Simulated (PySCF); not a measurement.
## BF2 (charge +1): single-point calculation

- system: BF2, charge +1
- method: CAM-B3LYP/cc-pVTZ, RKS (PySCF 2.14.0)

The geometry is that of the parent species in another charge or spin state. The geometry comes from this level: PBE0-D4/def2-TZVP.

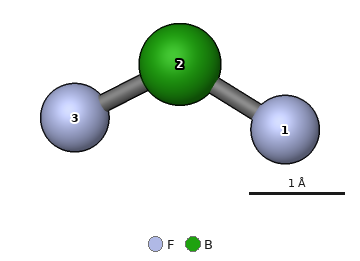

The structure as given in the input (ball-and-stick view, seen at a tilt; atoms are numbered from 1 in the order of the input).

### Results in brief

- outcome: converged
- total energy: −224.215807 hartree
- basis functions: 90
- HOMO: −22.82 eV
- LUMO: −12.14 eV
- hardware: 1 thread of Arm Neoverse V1, 24 GiB of memory available, shared host
- wall time: 12 s
- peak memory: 0.42 GiB

Further notes kept with the run: dipole of an ion depends on the origin.

### The input (input.py)
```python
from pyscf import gto, dft

molecule = gto.Mole()
molecule.atom = [
    ('F', (0.513100, -1.044300, 0.160000)),
    ('B', (0.279000, 0.240500, 0.181300)),
    ('F', (-0.802900, 0.738900, -0.354600)),
]
molecule.charge = 1
molecule.basis = 'cc-pvtz'
molecule.spin = 0
molecule.max_memory = 1860
molecule.verbose = 4
molecule.build()

mf = dft.RKS(molecule)
mf.xc = 'cam-b3lyp'
mf.grids.level = 5
mf.conv_tol = 1e-10
mf.kernel()
if not mf.converged:
    mf = mf.newton().run(mf.mo_coeff, mf.mo_occ)

e_final = mf.e_tot
print('E = %.10f Eh' % e_final)
```

Launched with:
```bash
OMP_NUM_THREADS=1 python input.py
```

### What the program printed
```
PySCF version 2.14.0

[INPUT] num. atoms = 3
[INPUT] num. electrons = 22
[INPUT] charge = 1
[INPUT] spin (= nelec alpha-beta = 2S) = 0
[INPUT] symmetry False subgroup None
[INPUT] Mole.unit = angstrom
[INPUT] Symbol           X                Y                Z      unit          X                Y                Z       unit  Magmom
[INPUT]  1 F      0.513100000000  -1.044300000000   0.160000000000 AA    0.969618474514  -1.973440991883   0.302356179930 Bohr   0.0
[INPUT]  2 B      0.279000000000   0.240500000000   0.181300000000 AA    0.527233588754   0.454479132958   0.342607346384 Bohr   0.0
[INPUT]  3 F     -0.802900000000   0.738900000000  -0.354600000000 AA   -1.517261105413   1.396318633441  -0.670096883771 Bohr   0.0

nuclear repulsion = 55.302284323941
number of shells = 27
number of NR pGTOs = 126
number of NR cGTOs = 90
basis = cc-pvtz
ecp = {}

******** <class 'pyscf.dft.rks.RKS'> ********
method = RKS
initial guess = minao
damping factor = 0
level_shift factor = 0
DIIS = <class 'pyscf.scf.diis.CDIIS'>
diis_start_cycle = 1
diis_space = 8
diis_damp = 0
SCF conv_tol = 1e-10
SCF conv_tol_grad = None
SCF max_cycles = 50
direct_scf = True
direct_scf_tol = 1e-13
XC library pyscf.dft.libxc version 7.0.0
    S. Lehtola, C. Steigemann, M. J.T. Oliveira, and M. A.L. Marques.,  SoftwareX 7, 1–5 (2018)
XC functionals = cam-b3lyp
    T. Yanai, D. P. Tew, and N. C. Handy.,  Chem. Phys. Lett. 393, 51 (2004)
radial grids:
    Treutler-Ahlrichs [JCP 102, 346 (1995); DOI:10.1063/1.469408] (M4) radial grids

becke partition: Becke, JCP 88, 2547 (1988); DOI:10.1063/1.454033
pruning grids: <function nwchem_prune>
grids dens level: 5
symmetrized grids: False
atomic radii adjust function: <function treutler_atomic_radii_adjust>
small_rho_cutoff = 0
Set gradient conv threshold to 1e-05
Initial guess from minao.
tot grids = 130920
init E= -224.839982857624
  HOMO = -0.560249820635548  LUMO = -0.174656499358935  gap/eV = 10.49253
cycle= 1 E= -224.097637182088  delta_E= 0.742  |g|= 0.719  |ddm|= 1.51
  HOMO = -0.759709814473588  LUMO = -0.517892659728611  gap/eV = 6.58018
cycle= 2 E= -224.01146463126  delta_E= 0.0862  |g|= 1.16  |ddm|= 0.824
  HOMO = -0.858186237202714  LUMO = -0.472161296474786  gap/eV = 10.50427
cycle= 3 E= -224.214884940131  delta_E= -0.203  |g|= 0.0815  |ddm|= 0.389
  HOMO = -0.838629705272641  LUMO = -0.448765329226253  gap/eV = 10.60875
cycle= 4 E= -224.215770422661  delta_E= -0.000885  |g|= 0.00905  |ddm|= 0.0311
  HOMO = -0.838473158318784  LUMO = -0.446045504586507  gap/eV = 10.67850
cycle= 5 E= -224.215804407065  delta_E= -3.4e-05  |g|= 0.0021  |ddm|= 0.00982
  HOMO = -0.838738261819795  LUMO = -0.445951999462055  gap/eV = 10.68826
cycle= 6 E= -224.215806957281  delta_E= -2.55e-06  |g|= 0.000423  |ddm|= 0.00236
  HOMO = -0.838679800690787  LUMO = -0.445982341139414  gap/eV = 10.68584
cycle= 7 E= -224.215807081637  delta_E= -1.24e-07  |g|= 0.000115  |ddm|= 0.000542
  HOMO = -0.838684873019986  LUMO = -0.445981474958645  gap/eV = 10.68600
cycle= 8 E= -224.215807084912  delta_E= -3.27e-09  |g|= 9.99e-05  |ddm|= 0.000103
  HOMO = -0.83868671172254  LUMO = -0.445980889607064  gap/eV = 10.68607
cycle= 9 E= -224.215807086377  delta_E= -1.47e-09  |g|= 1.7e-05  |ddm|= 3.68e-05
  HOMO = -0.838687517516826  LUMO = -0.445980215342937  gap/eV = 10.68611
cycle= 10 E= -224.215807086455  delta_E= -7.8e-11  |g|= 1.71e-06  |ddm|= 1.18e-05
  HOMO = -0.838687339788384  LUMO = -0.445980174538802  gap/eV = 10.68611
```

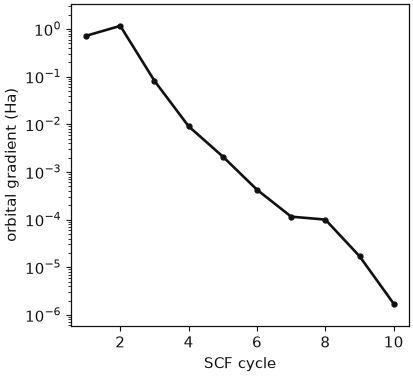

Convergence of the self-consistent field: orbital gradient against the SCF cycle. The residual falls almost steadily, with no more than small rises.

```
Extra cycle  E= -224.215807086457  delta_E= -1.82e-12  |g|= 9.63e-07  |ddm|= 2.04e-06
converged SCF energy = -224.215807086457
E = -224.2158070865 Eh
```

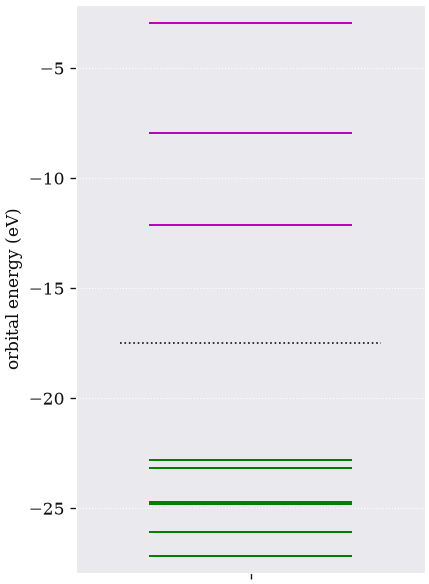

Orbital energies near the frontier; the dotted line parts filled from empty levels, and levels within 0.02 eV of each other stand side by side. Highest filled −22.82 eV, lowest empty −12.14 eV, 10.68 eV apart.
